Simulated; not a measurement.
## WS₂: geometry relaxation (part 1 of 2)

The run: geometry relaxation of WS₂ (3 atoms in the cell). Method and program: DFT PBE+D3(BJ), scalar-relativistic, plane waves, PAW, no spin polarisation.

The structure derives from a Materials Project entry. Figures and captions count atoms from 1; the log counts them from 0 in places.

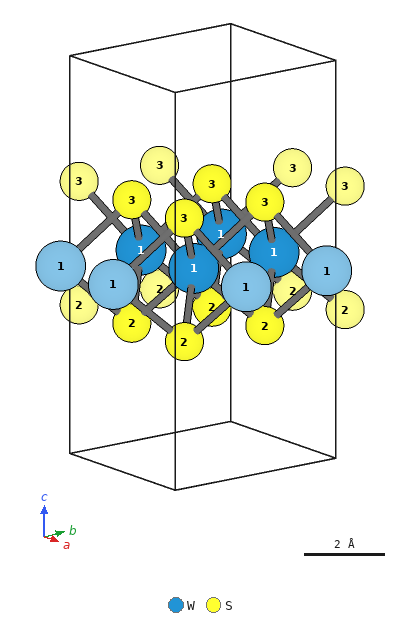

Fig. 1: The starting structure (ball-and-stick view of the 2 × 2 repeat of the cell, with the vacuum cut short, seen slightly off an axis; neighbours outside the cell are drawn fainter; atoms are numbered from 1 in the order of the input).

**Input file**
```yaml
crystal:
  lattice:
    - [3.3809, 0.0, 0.0]
    - [-1.69045, 2.9279452877, 0.0]
    - [0.0, 0.0, 16.9394647289]
  atoms:
    - { symbol: W, position: [0.3333333333, 0.6666666667, 0.0] }
    - { symbol: S, position: [0.6666666667, 0.3333333333, 0.9069626068] }
    - { symbol: S, position: [0.6666666667, 0.3333333333, 0.0930373932] }
basis:
  ecutwfc: 420
kpoints:
  mp_grid: { grid: [12, 12, 2] }
hamiltonian:
  xc: pbe
  dispersion: d3bj
scf:
  occupations: { method: gaussian, width: 0.05 }
output:
  forces: true
  stress: true
  eigenvalues: true
  write_density: true
  write_potential: true
  elf: true
  volumetric_format: npy
relax:
  adjacent_minimum: "off"
  f_tol: 0.01
  max_steps: 30
```

Launched with:
```bash
dft run input.yaml --threads 1 --pin off --max-ram 2048MiB --backend cpu --events-out ev --progress --plain --runs-dir out
```

**Output**
```
Warning: output.stress: scf.convergence.dr2_threshold = 1e-7 eV (the SCF's general default) is looser than the 3e-10 eV advised for a printed stress (1e-10 eV for each atom of the cell: 3). What an SCF threshold leaves in a stress goes as its square root, and in the free energy as the threshold itself, and one threshold admits the most on a small cell: of the crystals measured, under no hybrid functional and no lock of the moments, on runs that ended without the residual-converged pass, on stresses that held no estimate of that error, the worst erred by over 100 MPa in a component at 1e-7 eV an atom and by under 5 at 1e-10. Every solve of this run answers to scf.convergence.dr2_threshold, and the tensor of one is reported: a single SCF on the reported geometry and on this run's grids (its basis.xc_grid and basis.ecutrho_ratio typed), with scf.convergence.dr2_threshold at 3e-10 eV or tighter, prints it and tightens no other solve. Else set scf.convergence.dr2_threshold to 3e-10 eV or tighter. The threshold is an SCF's pass mark: one that does not reach it within its budget of iterations ends unconverged, or closes short of it on a stop that the run arms, and scf.convergence.dr2_threshold's page says what that costs each kind of run
Engine: dft, x86_64-unknown-linux-gnu
Pseudopotentials: kind: paw
Pseudopotential: W, paw, valence charge 14, recommended cutoff 420 eV (normal), W.paw
Pseudopotential: S, paw, valence charge 6, recommended cutoff 420 eV (normal), S.paw
Functional definition: PBE
  parameter kappa = 0.804
  parameter beta = 0.06672455060314922
  exchange = pbe_x(kappa = kappa, mu = beta*pi^2/3)
  correlation = pbe_c(beta = beta)
Crystal: 3 atoms, lattice volume = 167.685 Å³
Basis set: ecut = 420 eV, 3273 PW (Γ), exchange–correlation on 48×48×240 points (8 copies of the dense FFT grid, shifted against one another)
Bands: 17, of which v1, the nominal top of the filled ones, is band 13 counted from 1 (12 counted from 0)
Symmetry: 12 space group operations
Space group: P-6m2 (ITA 187), of the structure as read, at distance tolerance 5.5e-5 Å
k-points: 38 of 288 (time reversal used)
Non-local potential: W, projectors of the file, l = 0: 3, l = 1: 2, l = 2: 2, l = 3: 1
Non-local potential: S, projectors of the file, l = 0: 2, l = 1: 2, l = 2: 2
PAW form: soft (Blöchl's): semilocal exchange-correlation on the pseudo side does not see the compensation charge
PAW one-centre angular grid: W, 590 points (default); XC on 64 Gauss nodes
PAW one-centre angular grid: S, 110 points (default); XC on 64 Gauss nodes
Initial density: superposition of atomic densities (neutral atoms: chi_scale 0, normalization atom), corrected by the library's trained network
Initial wavefunctions: pseudopotential atomic-orbital guess
Functional: x = pbe(κ = 0.804, μ = 0.2195149727645171), c = pbe(β = 0.06672455060314922)
SCF iter   1: F=—  HF=-12191.840066 eV  |F-HF|=—  |Δ(HF+E_count)|=         —  Δρ=2.97e-3  dr2=9.15e-3  ethr=1.77e-3  ⟨swp⟩=9.0  Hψ=4380  notcnv=0
preconditioner: auto → none  [insulator: Δε(μ)=0.929 eV  Ē_g=7.877 eV  σ=0.050 eV  W_gap=1.00  n_scr=10 (ndim 8)  ℏωp=12.2 eV  f_vac=0.611  D(μ)=0.00/eV (n_scr^D=0)  ε∞_Penn≈3.4]
SCF iter   2: F=—  HF=-12191.848547 eV  |F-HF|=—  |Δ(HF+E_count)|=   8.48e-3  Δρ=2.20e-3  dr2=1.92e-2  ethr=3.52e-5  ⟨swp⟩=2.4  Hψ=1478  notcnv=0
SCF iter   3: F=—  HF=-12191.847532 eV  |F-HF|=—  |Δ(HF+E_count)|=   1.01e-3  Δρ=1.35e-3  dr2=4.40e-3  ethr=3.52e-5  ⟨swp⟩=2.0  Hψ=1062  notcnv=0
SCF iter   4: F=—  HF=-12191.848513 eV  |F-HF|=—  |Δ(HF+E_count)|=   9.81e-4  Δρ=4.58e-4  dr2=3.45e-4  ethr=1.69e-5  ⟨swp⟩=1.4  Hψ=717  notcnv=0
SCF iter   5: F=—  HF=-12191.848575 eV  |F-HF|=—  |Δ(HF+E_count)|=   6.15e-5  Δρ=8.19e-5  dr2=1.15e-5  ethr=1.33e-6  ⟨swp⟩=2.3  Hψ=953  notcnv=0
SCF iter   6: F=-12191.848585 eV  HF=-12191.848585 eV  |F-HF|=1.17e-7  |Δ(HF+E_count)|=   1.00e-5  Δρ=1.63e-5  dr2=2.05e-7  ethr=9.62e-9  ⟨swp⟩=16.4  Hψ=6783  notcnv=0
SCF 1 converged in 6 iterations: F = -12191.848585 eV  dr2 = 2.05e-7
  greatest PAW one-centre occupation: 1.000 electrons in one spin orbital (limit 2), on the W atom at site 0 (counted from 0), in its partial waves of l = 0
relax step   1: F+E_penalty+E_count = -12191.84858499 eV  Δ(F+E_penalty+E_count) = +0.000e0 eV  max|allowed force component| = 1.220e0 eV/Å  Δτ_max = 0.0000 Å  (6 SCF iters, dr2 threshold 2.50e-6 eV, accepted)
Initial density: handed on by an earlier stage of this run
Initial wavefunctions: those handed on with the density
iter 1 solved again at ethr=3.13e-4 eV; its pass at ethr=3.10e-3 eV (dr2=8.13e-2 eV) is discarded
SCF iter   1: F=—  HF=-12191.831373 eV  |F-HF|=—  |Δ(HF+E_count)|=         —  Δρ=7.06e-3  dr2=9.16e-2  ethr=3.13e-4  ⟨swp⟩=1.8  Hψ=3672  notcnv=0
eigensolver tolerance schedule calibrated: the retry pair's looser diagonalisation under-reported the residual by θ = 0.11 (0.11/decade); ethr = c·dr2/N_el runs at the constant in force after the calibration composes with the one it found (an armed cap, an earlier calibration), c = 7.8e-2
preconditioner: auto → LDOS  [insulator: Δε(μ)=0.094 eV  Ē_g=8.378 eV  σ=0.050 eV  W_gap=0.50  n_scr=10 (ndim 8)  ℏωp=12.2 eV  f_vac=0.630  D(μ)=0.37/eV (n_scr^D=2)  ε∞_Penn≈3.1  β→1.0]
SCF iter   2: F=—  HF=-12191.860352 eV  |F-HF|=—  |Δ(HF+E_count)|=   2.90e-2  Δρ=7.61e-3  dr2=2.78e-1  ethr=2.74e-4  ⟨swp⟩=3.3  Hψ=1500  notcnv=0
SCF iter   3: F=—  HF=-12191.823563 eV  |F-HF|=—  |Δ(HF+E_count)|=   3.68e-2  Δρ=3.63e-3  dr2=7.35e-2  ethr=2.74e-4  ⟨swp⟩=4.6  Hψ=1982  notcnv=0
SCF iter   4: F=—  HF=-12191.810825 eV  |F-HF|=—  |Δ(HF+E_count)|=   1.27e-2  Δρ=9.61e-4  dr2=4.52e-3  ethr=2.19e-4  ⟨swp⟩=2.3  Hψ=996  notcnv=0
SCF iter   5: F=—  HF=-12191.810124 eV  |F-HF|=—  |Δ(HF+E_count)|=   7.01e-4  Δρ=1.03e-4  dr2=7.36e-5  ethr=1.35e-5  ⟨swp⟩=2.3  Hψ=940  notcnv=0
SCF iter   6: F=-12191.810108 eV  HF=-12191.810108 eV  |F-HF|=3.87e-7  |Δ(HF+E_count)|=   1.66e-5  Δρ=1.71e-5  dr2=3.20e-7  ethr=2.20e-7  ⟨swp⟩=19.3  Hψ=8165  notcnv=0
SCF 2 converged in 6 iterations: F = -12191.810108 eV  dr2 = 3.20e-7
relax step   2: F+E_penalty+E_count = -12191.81010804 eV  Δ(F+E_penalty+E_count) = +3.848e-2 eV  max|allowed force component| = 1.626e0 eV/Å  Δτ_max = 0.1511 Å  (6 SCF iters, dr2 threshold 9.31e-5 eV, rejected (line search))
SCF iter   1: F=—  HF=-12191.943767 eV  |F-HF|=—  |Δ(HF+E_count)|=         —  Δρ=3.69e-3  dr2=2.55e-2  ethr=9.26e-4  ⟨swp⟩=5.5  Hψ=2466  notcnv=0
preconditioner: auto → none  [insulator: Δε(μ)=0.505 eV  Ē_g=8.189 eV  σ=0.050 eV  W_gap=1.00  n_scr=10 (ndim 8)  ℏωp=12.2 eV  f_vac=0.617  D(μ)=0.00/eV (n_scr^D=0)  ε∞_Penn≈3.2]
SCF iter   2: F=—  HF=-12191.944912 eV  |F-HF|=—  |Δ(HF+E_count)|=   1.14e-3  Δρ=2.84e-3  dr2=3.94e-2  ethr=9.80e-5  ⟨swp⟩=3.4  Hψ=1637  notcnv=0
SCF iter   3: F=—  HF=-12191.939052 eV  |F-HF|=—  |Δ(HF+E_count)|=   5.86e-3  Δρ=1.54e-3  dr2=5.20e-3  ethr=9.80e-5  ⟨swp⟩=2.1  Hψ=1067  notcnv=0
SCF iter   4: F=—  HF=-12191.938292 eV  |F-HF|=—  |Δ(HF+E_count)|=   7.59e-4  Δρ=5.39e-4  dr2=4.17e-4  ethr=2.00e-5  ⟨swp⟩=1.6  Hψ=760  notcnv=0
SCF iter   5: F=—  HF=-12191.938255 eV  |F-HF|=—  |Δ(HF+E_count)|=   3.75e-5  Δρ=1.11e-4  dr2=1.17e-5  ethr=1.60e-6  ⟨swp⟩=2.2  Hψ=906  notcnv=0
SCF iter   6: F=—  HF=-12191.938096 eV  |F-HF|=—  |Δ(HF+E_count)|=   1.59e-4  Δρ=1.77e-5  dr2=2.53e-7  ethr=4.50e-8  ⟨swp⟩=2.2  Hψ=970  notcnv=0
SCF iter   7: F=-12191.938096 eV  HF=-12191.938096 eV  |F-HF|=1.58e-9  |Δ(HF+E_count)|=   9.43e-8  Δρ=3.96e-6  dr2=9.90e-9  ethr=3.85e-10  ⟨swp⟩=13.6  Hψ=5947  notcnv=0
SCF 3 converged in 7 iterations: F = -12191.938096 eV  dr2 = 9.90e-9
relax step   3: F+E_penalty+E_count = -12191.93809641 eV  Δ(F+E_penalty+E_count) = -8.951e-2 eV  max|allowed force component| = 4.723e-2 eV/Å  Δτ_max = 0.0737 Å  (7 SCF iters, accepted)
SCF iter   1: F=—  HF=-12191.938372 eV  |F-HF|=—  |Δ(HF+E_count)|=         —  Δρ=1.19e-4  dr2=2.62e-5  ethr=1.04e-6  ⟨swp⟩=2.9  Hψ=1786  notcnv=0
preconditioner: auto → none  [insulator: Δε(μ)=0.510 eV  Ē_g=8.150 eV  σ=0.050 eV  W_gap=1.00  n_scr=10 (ndim 8)  ℏωp=12.2 eV  f_vac=0.618  D(μ)=0.00/eV (n_scr^D=0)  ε∞_Penn≈3.2]
SCF iter   2: F=—  HF=-12191.938221 eV  |F-HF|=—  |Δ(HF+E_count)|=   1.51e-4  Δρ=8.73e-5  dr2=3.62e-5  ethr=1.01e-7  ⟨swp⟩=2.7  Hψ=1435  notcnv=0
SCF iter   3: F=—  HF=-12191.938216 eV  |F-HF|=—  |Δ(HF+E_count)|=   4.52e-6  Δρ=5.36e-5  dr2=1.04e-5  ethr=1.01e-7  ⟨swp⟩=2.0  Hψ=909  notcnv=0
SCF iter   4: F=—  HF=-12191.938215 eV  |F-HF|=—  |Δ(HF+E_count)|=   1.39e-6  Δρ=2.23e-5  dr2=1.37e-6  ethr=4.01e-8  ⟨swp⟩=1.0  Hψ=646  notcnv=0
SCF iter   5: F=-12191.938214 eV  HF=-12191.938214 eV  |F-HF|=2.84e-8  |Δ(HF+E_count)|=   1.83e-7  Δρ=4.56e-6  dr2=4.39e-8  ethr=5.36e-10  ⟨swp⟩=11.1  Hψ=5773  notcnv=0
SCF 4 converged in 5 iterations: F = -12191.938214 eV  dr2 = 4.39e-8
relax step   4: F+E_penalty+E_count = -12191.93821440 eV  Δ(F+E_penalty+E_count) = -1.180e-4 eV  max|allowed force component| = 4.408e-4 eV/Å  Δτ_max = 0.0025 Å  (5 SCF iters, dr2 threshold 1.39e-7 eV, accepted)
iter 1 solved again at ethr=1.46e-10 eV; its pass at ethr=3.10e-3 eV (dr2=3.80e-8 eV) is discarded
SCF iter   1: F=—  HF=-12191.938312 eV  |F-HF|=—  |Δ(HF+E_count)|=         —  Δρ=4.34e-6  dr2=3.86e-8  ethr=1.46e-10  ⟨swp⟩=1.0  Hψ=2204  notcnv=0
preconditioner: auto → none  [insulator: Δε(μ)=0.510 eV  Ē_g=8.149 eV  σ=0.050 eV  W_gap=1.00  n_scr=10 (ndim 8)  ℏωp=12.2 eV  f_vac=0.618  D(μ)=0.00/eV (n_scr^D=0)  ε∞_Penn≈3.2]
SCF iter   2: F=-12191.938214 eV  HF=-12191.938214 eV  |F-HF|=7.13e-8  |Δ(HF+E_count)|=   9.72e-5  Δρ=3.90e-6  dr2=7.77e-8  ethr=1.46e-10  ⟨swp⟩=11.1  Hψ=4809  notcnv=0
SCF 5 converged in 2 iterations: F = -12191.938214 eV  dr2 = 7.77e-8
relax step   5: F+E_penalty+E_count = -12191.93821437 eV  Δ(F+E_penalty+E_count) = +3.413e-8 eV  max|allowed force component| = 5.373e-4 eV/Å  Δτ_max = 0.0000 Å  (2 SCF iters, accepted)
```

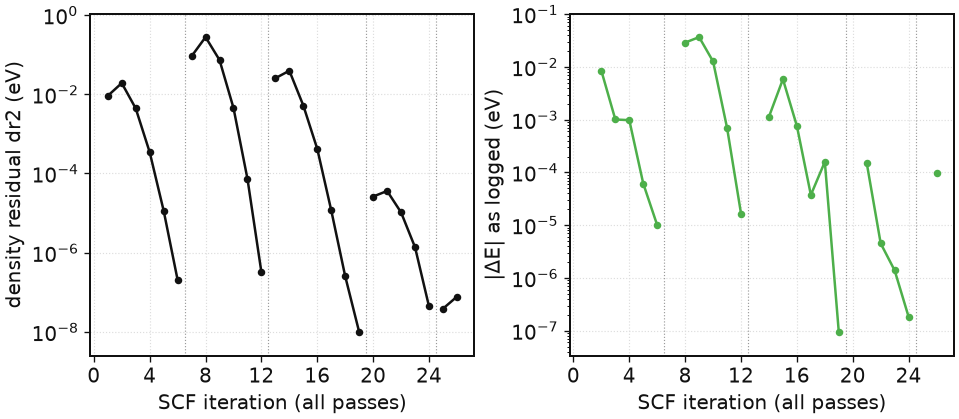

Fig. 2: Convergence of the self-consistent field: density residual dr2 and size of the energy change against the SCF iteration. The dotted lines part the SCF passes of the relaxation: geometry steps, rejected trials and re-solves on a re-selected basis. The 5 passes take 2 to 7 iterations each, 26 in all.

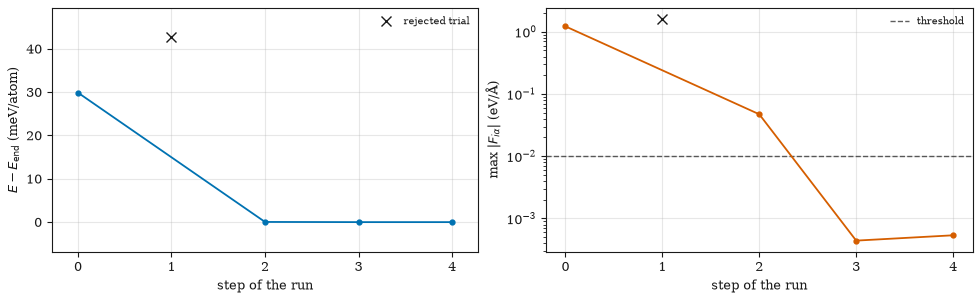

Fig. 3: Progress of the relaxation, step by step (the first geometry is step 0 here and step 1 in the log).

Timing: the PBE+D3(BJ) relaxation behind this (3 atoms in its input) needed 27 s on one thread of Intel Xeon 6975P-C (Granite Rapids), with a peak memory of 0.45 GiB. The host was shared, and the program was a development build.
